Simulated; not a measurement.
# ZnS seen along its three axes

Wurtzite-2H (ZnS), hexagonal, space group P6₃mc (No. 186), a = 3.846 Å and c = 6.304 Å. Cell and atoms were relaxed with PBE.

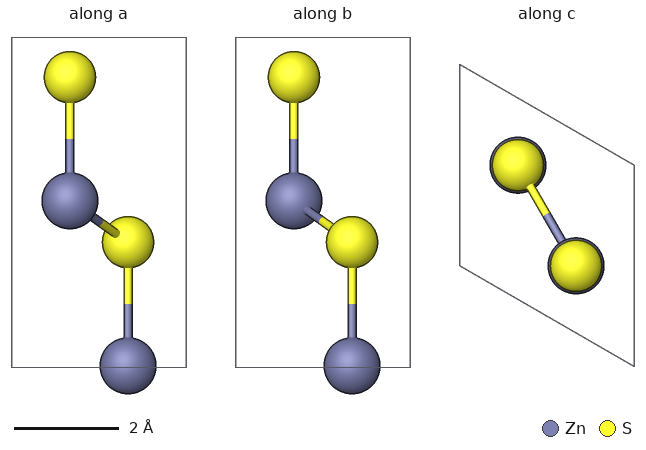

Down c the outline of the cell is a rhombus with angles of 60° and 120°, 3.85 Å on a side. The other two views show the cell's height c = 6.30 Å.

Atoms that lie behind one another merge in such a view: the 4 balls drawn show at 4 places down a, 4 places down b and 2 places down c.

Cost of the run (cell relaxation, PBE, ZnS, 4 atoms, k-mesh 7×7×4, cutoff 420 eV): 16 s of wall time on 2 threads of Arm Neoverse N1, shared host.
